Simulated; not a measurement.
**PN (singlet): from Hartree-Fock to the top rungs at distance N1–P2 = 1.199 Å, 6-31G**

Aim: climb from Hartree-Fock through coupled cluster and multireference methods for PN (singlet) at one geometry and basis, and see what each rung misses.

Computed with an electronic-structure code, Gaussian basis. Level: 6-31G, core rule «outside noble gas», up to 6 orbitals frozen.

The runs, in order: UHF; CCSD(T) on RHF; BCCD(T) on RHF; CISD; CCSDT(Q) on RHF; CISDTQ; CCSDTQ on RHF; CASSCF and MRCISD+Q, 2 electrons in 2 orbitals; CASSCF and NEVPT2, 2 electrons in 2 orbitals; CASSCF and MRCISD+Q, 10 electrons in 8 orbitals; CASSCF and NEVPT2, 10 electrons in 8 orbitals; Full CI.

29 further runs of the same task are left out: 5 for a known fault of the program, 20 that didn't finish, 4 set aside as unsound or not needed.

## 1. The system

The geometry derives from a PBE0/def2-TZVP stationary point (not a proven minimum). One bond is set to the value named and the two fragments are kept rigid.

2 atoms, charge 0, spin multiplicity 1.

Atoms are counted from 1 here; the program's logs count them from 0.

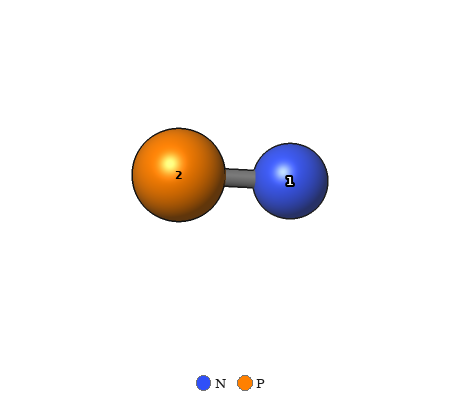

The structure; nitrogen blue, phosphorus orange; atoms are numbered from 1 in the order of the file.

In the tables R marks a restricted determinant and U an unrestricted one; 'valence' is the active space of 10 electrons in 8 orbitals; 'pair' is the active space of 2 electrons in 2 orbitals; energies count from the table's Hartree-Fock row.

## 2. UHF

The input, in.yaml:

```yaml
crystal:
  periodic: [false, false, false]
  atoms:
    - {symbol: N, position_ang: [0.000000, 0.000000, 0.000000]}
    - {symbol: P, position_ang: [0.000000, 0.000000, 1.199000]}
basis:
  gaussian: {orbitals: 6-31G}
magnetization: {spin_polarized: true, initial_magnetization: 0}
hamiltonian: {xc: hf}
output: {orbitals: {seedname: orbitals}}
```

Launch:

```console
$ dft run in.yaml --threads 1 --pin off --events-out ev --progress --plain --max-ram 2393MiB
```

What it wrote:

```text
Functional definition: HF
  name "HF"
  cite "Fock, Z. Phys. 61, 126 (1930) doi:10.1007/BF01340294"
  parent pbe
  exchange = exact_x
  correlation = 0
275 factors; integrals over basis functions are off by at most 7.5e-5 eV
mean field evaluation 1: about -10739.6156 eV, gradient 2.9e1 eV
mean field evaluation 2: about -10739.7472 eV, gradient 2.8e1 eV
mean field evaluation 4: about -10743.4691 eV, gradient 1.2e0 eV
mean field evaluation 8: about -10743.4967 eV, gradient 3.2e-5 eV
mean field -10743.49668162 eV, -394.8162208461 hartree, gradient 4.1e-5 eV, S^2 0.000000; 0 other end points of the search recorded, 0 dependent functions left out
reference -10743.49668162 eV, -394.8162208461 hartree; 11, 11 occupied and 11, 11 virtual orbitals, 275 factors
Total energy: -10743.49668162 eV, -394.8162208461 hartree
```

Wall time 0.15 s (1 thread of Arm Neoverse V1, shared host).

From the report: ⟨S²⟩ of the determinant 0.000 (pure singlet: 0.00).

The unrestricted search falls back on the restricted solution.

## 3. CCSD(T) on RHF

The input, in.yaml:

```yaml
crystal:
  periodic: [false, false, false]
  atoms:
    - {symbol: N, position_ang: [0.000000, 0.000000, 0.000000]}
    - {symbol: P, position_ang: [0.000000, 0.000000, 1.199000]}
basis:
  gaussian: {orbitals: 6-31G}
magnetization: {spin_polarized: false}
correlation: {method: ccsd_t, electrons: outside_noble_gas}
output: {forces: true}
```

Same command.

What it wrote, shortened:

```text
Functional definition: HF
  name "HF"
  cite "Fock, Z. Phys. 61, 126 (1930) doi:10.1007/BF01340294"
  parent pbe
[...]
275 factors; integrals over basis functions are off by at most 7.5e-5 eV
[...]
mean field -10743.49668162 eV, -394.8162208461 hartree, gradient 1.6e-6 eV, S^2 0.000000; 0 other end points of the search recorded, 0 dependent functions left out
6 core orbitals not correlated: weight in the atoms' cores, before any rotation towards them, 1.000 or more for the frozen orbitals, at most 0.000 for the correlated occupied ones
reference -10743.49668162 eV, -394.8162208461 hartree; 5, 5 occupied and 11, 11 virtual orbitals, 275 factors
second order -4.61926211 eV of doubles, -0.00000000 eV of singles
cycle   1  -4.36813208 eV  change    2.5e-1 eV  update   6.6e-2
[...]
cycle   9  -4.59108468 eV  change    9.4e-6 eV  update   3.8e-6
perturbative correction -0.12466550 eV, -0.0045813728 hartree
[...]
Total energy: -10748.21243181 eV, -394.9895214688 hartree
Atom 0 at     0.000000     0.000000     0.000000 Å, force    -0.000000    -0.000000   -55.113563 eV/Å
Atom 1 at     0.000000     0.000000     1.199000 Å, force     0.000000    -0.000000    55.113563 eV/Å
Dipole moment:    -0.000000     0.000000     0.516688 e Å
```

Run time: 0.3 s. Hardware: 1 thread of Arm Neoverse V1, shared host.

From the report: correlation -4.7158 eV; T1 0.012; largest double amplitude 0.09.

## 4. BCCD(T) on RHF

Edit in.yaml of step 3 so:

```diff
@@ -8,3 +8,2 @@
 magnetization: {spin_polarized: false}
-correlation: {method: ccsd_t, electrons: outside_noble_gas}
-output: {forces: true}
+correlation: {method: bccd_t, electrons: outside_noble_gas}
```

Same command.

What it wrote, shortened:

```text
Functional definition: HF
  name "HF"
  cite "Fock, Z. Phys. 61, 126 (1930) doi:10.1007/BF01340294"
  parent pbe
[...]
275 factors; integrals over basis functions are off by at most 7.5e-5 eV
[...]
mean field -10743.49668162 eV, -394.8162208461 hartree, gradient 1.6e-6 eV, S^2 0.000000; 0 other end points of the search recorded, 0 dependent functions left out
6 core orbitals not correlated: weight in the atoms' cores, before any rotation towards them, 1.000 or more for the frozen orbitals, at most 0.000 for the correlated occupied ones
reference -10743.49668162 eV, -394.8162208461 hartree; 5, 5 occupied and 11, 11 virtual orbitals, 275 factors
second order -4.61926211 eV of doubles, -0.00000000 eV of singles
cycle   1  -4.37365305 eV  change    2.5e-1 eV  update   6.6e-2
[...]
cycle   9  -4.57704477 eV  change    9.1e-7 eV  update   5.3e-6
perturbative correction -0.13869516 eV, -0.0050969530 hartree
Total energy: -10748.21242155 eV, -394.9895210918 hartree
```

It took 0.27 s on 1 thread of Arm Neoverse V1, shared host.

From the report: correlation -4.7157 eV; largest double amplitude 0.09.

## 5. CISD

The input, in.yaml:

```yaml
crystal:
  periodic: [false, false, false]
  atoms:
    - {symbol: N, position_ang: [0.000000, 0.000000, 0.000000]}
    - {symbol: P, position_ang: [0.000000, 0.000000, 1.199000]}
basis:
  gaussian: {orbitals: 6-31G}
correlation: {active_space: {ras: {orbitals: [5, 0, 11], electrons: 10, max_holes: 2, max_particles: 2}, fixed_orbitals: true}}
```

The command is unchanged.

What it wrote:

```text
Functional definition: HF
  name "HF"
  cite "Fock, Z. Phys. 61, 126 (1930) doi:10.1007/BF01340294"
  parent pbe
  exchange = exact_x
  correlation = 0
275 factors; integrals over basis functions are off by at most 7.5e-5 eV
mean field evaluation 1: about -10739.7153 eV, gradient 4.0e1 eV
mean field evaluation 2: about -10739.7286 eV, gradient 4.0e1 eV
mean field evaluation 4: about -10743.4807 eV, gradient 1.7e0 eV
mean field evaluation 8: about -10743.4967 eV, gradient 3.1e-5 eV
mean field -10743.49668162 eV, -394.8162208461 hartree, gradient 1.6e-6 eV, S^2 0.000000; 0 other end points of the search recorded, 0 dependent functions left out
reference -10743.49668162 eV, -394.8162208461 hartree; 11, 11 occupied and 11, 11 virtual orbitals, 275 factors
state -10747.79327982 eV, -394.9741179175 hartree
Total energy: -10747.79327982 eV, -394.9741179175 hartree
```

Wall time 0.3 s (1 thread of Arm Neoverse V1, shared host).

From the report: 1,206 determinants.

## 6. CCSDT(Q) on RHF

The input, in.yaml:

```yaml
crystal:
  periodic: [false, false, false]
  atoms:
    - {symbol: N, position_ang: [0.000000, 0.000000, 0.000000]}
    - {symbol: P, position_ang: [0.000000, 0.000000, 1.199000]}
basis:
  gaussian: {orbitals: 6-31G}
magnetization: {spin_polarized: false}
correlation: {method: ccsdt_q, electrons: outside_noble_gas}
```

The command is unchanged.

What it wrote, shortened:

```text
Functional definition: HF
  name "HF"
  cite "Fock, Z. Phys. 61, 126 (1930) doi:10.1007/BF01340294"
  parent pbe
[...]
458 factors; integrals over basis functions are off by at most 3.1e-8 eV
[...]
mean field -10743.49678728 eV, -394.8162247287 hartree, gradient 1.6e-6 eV, S^2 0.000000; 0 other end points of the search recorded, 0 dependent functions left out
6 core orbitals not correlated: weight in the atoms' cores, before any rotation towards them, 1.000 or more for the frozen orbitals, at most 0.000 for the correlated occupied ones
reference -10743.49678728 eV, -394.8162247287 hartree; 5, 5 occupied and 11, 11 virtual orbitals, 458 factors
second order -4.61928525 eV of doubles, -0.00000000 eV of singles
cycle   1  -4.36813721 eV  change    2.5e-1 eV  update   7.5e-2
[...]
cycle  12  -4.72033434 eV  change    7.4e-7 eV  update   8.4e-7
perturbative correction -0.03225717 eV, -0.0011854292 hartree
Total energy: -10748.24937879 eV, -394.9908792453 hartree
```

It took 0.66 s on 1 thread of Arm Neoverse V1, shared host.

From the report: correlation -4.7526 eV; T1 0.011; largest double amplitude 0.09.

## 7. CISDTQ

The input, in.yaml:

```yaml
crystal:
  periodic: [false, false, false]
  atoms:
    - {symbol: N, position_ang: [0.000000, 0.000000, 0.000000]}
    - {symbol: P, position_ang: [0.000000, 0.000000, 1.199000]}
basis:
  gaussian: {orbitals: 6-31G}
correlation: {active_space: {ras: {orbitals: [5, 0, 11], electrons: 10, max_holes: 4, max_particles: 4}, fixed_orbitals: true}}
```

Launched as before.

What it wrote:

```text
Functional definition: HF
  name "HF"
  cite "Fock, Z. Phys. 61, 126 (1930) doi:10.1007/BF01340294"
  parent pbe
  exchange = exact_x
  correlation = 0
275 factors; integrals over basis functions are off by at most 7.5e-5 eV
mean field evaluation 1: about -10739.7153 eV, gradient 4.0e1 eV
mean field evaluation 2: about -10739.7286 eV, gradient 4.0e1 eV
mean field evaluation 4: about -10743.4807 eV, gradient 1.7e0 eV
mean field evaluation 8: about -10743.4967 eV, gradient 3.1e-5 eV
mean field -10743.49668162 eV, -394.8162208461 hartree, gradient 1.6e-6 eV, S^2 0.000000; 0 other end points of the search recorded, 0 dependent functions left out
reference -10743.49668162 eV, -394.8162208461 hartree; 11, 11 occupied and 11, 11 virtual orbitals, 275 factors
state -10748.22326802 eV, -394.9899196923 hartree
Total energy: -10748.22326802 eV, -394.9899196923 hartree
```

It took 1.5 s on 1 thread of Arm Neoverse V1, shared host.

From the report: 139,540 determinants.

## 8. CCSDTQ on RHF

The input, in.yaml:

```yaml
crystal:
  periodic: [false, false, false]
  atoms:
    - {symbol: N, position_ang: [0.000000, 0.000000, 0.000000]}
    - {symbol: P, position_ang: [0.000000, 0.000000, 1.199000]}
basis:
  gaussian: {orbitals: 6-31G}
magnetization: {spin_polarized: false}
correlation: {method: ccsdtq, electrons: outside_noble_gas}
```

Launched as before.

What it wrote, shortened:

```text
Functional definition: HF
  name "HF"
  cite "Fock, Z. Phys. 61, 126 (1930) doi:10.1007/BF01340294"
  parent pbe
[...]
458 factors; integrals over basis functions are off by at most 3.1e-8 eV
[...]
mean field -10743.49678728 eV, -394.8162247287 hartree, gradient 1.6e-6 eV, S^2 0.000000; 0 other end points of the search recorded, 0 dependent functions left out
6 core orbitals not correlated: weight in the atoms' cores, before any rotation towards them, 1.000 or more for the frozen orbitals, at most 0.000 for the correlated occupied ones
reference -10743.49678728 eV, -394.8162247287 hartree; 5, 5 occupied and 11, 11 virtual orbitals, 458 factors
second order -4.61928525 eV of doubles, -0.00000000 eV of singles
cycle   1  -4.36813585 eV  change    2.5e-1 eV  update   7.5e-2
[...]
cycle  14  -4.74829632 eV  change    4.5e-7 eV  update   2.5e-7
Total energy: -10748.24508359 eV, -394.9907213999 hartree
```

Run time: 4.6 s. Hardware: 1 thread of Arm Neoverse V1, shared host.

From the report: correlation -4.7483 eV; T1 0.011; largest double amplitude 0.09.

(Continued in part 2 of 2.)
